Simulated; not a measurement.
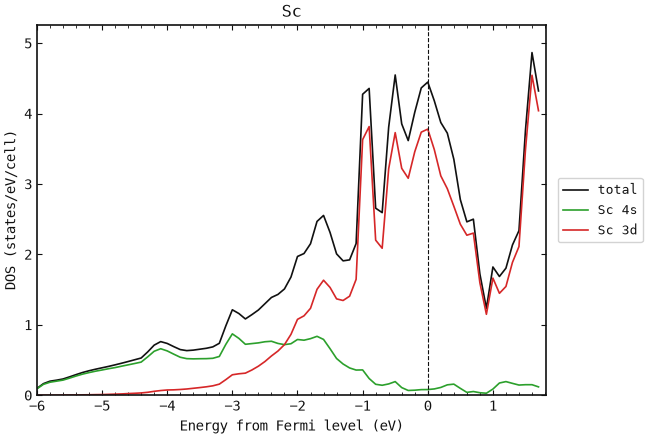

Density of states. Energies are counted from the Fermi level. The partial curves are projected on Löwdin-orthogonalised atomic shells.

Input of the run:

```
crystal:
  lattice:
    - [4.4361841269, -2.5603943363, 0.0024221826]
    - [4.4361841269, 2.5603943363, 0.0024221826]
    - [-0.0017406311, 0.0, 3.2326113695]
  atoms:
    - { symbol: Sc, position: [0.3333446658, 0.3333446658, 0.9999977157] }
    - { symbol: Sc, position: [0.0, 0.0, 0.5] }
    - { symbol: Sc, position: [0.6666553342, 0.6666553342, 2.2843e-06] }
basis:
  ecutwfc: 420
kpoints:
  mp_grid: { grid: [6, 6, 8] }
  band_path:
    path:
      - [[0.0, 0.0, 0.0], [-0.5, -0.5, -2.75e-06], [-0.3332788, -0.6667212, -2.75e-06]]
      - [[0.3332788, -0.3332788, 0.0], [0.0, 0.0, 0.0], [0.0, 0.0, -0.5], [0.3332788, -0.3332788, -0.5]]
      - [[-0.3332788, -0.6667212, -0.50000275], [-0.5, -0.5, -0.50000275], [-0.5, -0.5, -2.75e-06]]
      - [[0.0, 0.0, 0.0], [0.0, -0.5, -1.37e-06], [0.0, -0.5, -0.50000137], [0.0, 0.0, -0.5], [-0.5, -0.5, -0.50000275]]
    npoints: 4
hamiltonian:
  xc: hse06
scf:
  occupations: { method: gaussian, width: 0.1 }
output:
  forces: true
  stress: true
  eigenvalues: true
  populations: true
  dos: { projected: true, de: 0.02 }
  bader: false
  write_density: true
  write_potential: true
  elf: true
  volumetric_format: npy
```

Run as:
```bash
dft run input.yaml --threads 2 --pin off --max-ram 5120MiB --backend cpu --events-out ev --progress --plain --runs-dir out
```

### What is the density of states at the Fermi level?

It is a metal. The density of states at the Fermi level is about 4.2 per eV and cell (mean within 0.25 eV), or 1.4 per atom.

### What carries the states at the Fermi level?

By projected weight, the states within 0.3 eV of the Fermi level are Sc 3d almost alone.

The run has no spin polarisation, and a density of states this high at the Fermi level may favour a magnetic state.

Timing: the HSE06 single point behind this (3 atoms in its input) took 23 min of wall time on 2 threads of Arm Neoverse V1, with a peak memory of 3.9 GiB. The host was shared, and the program was a development build.
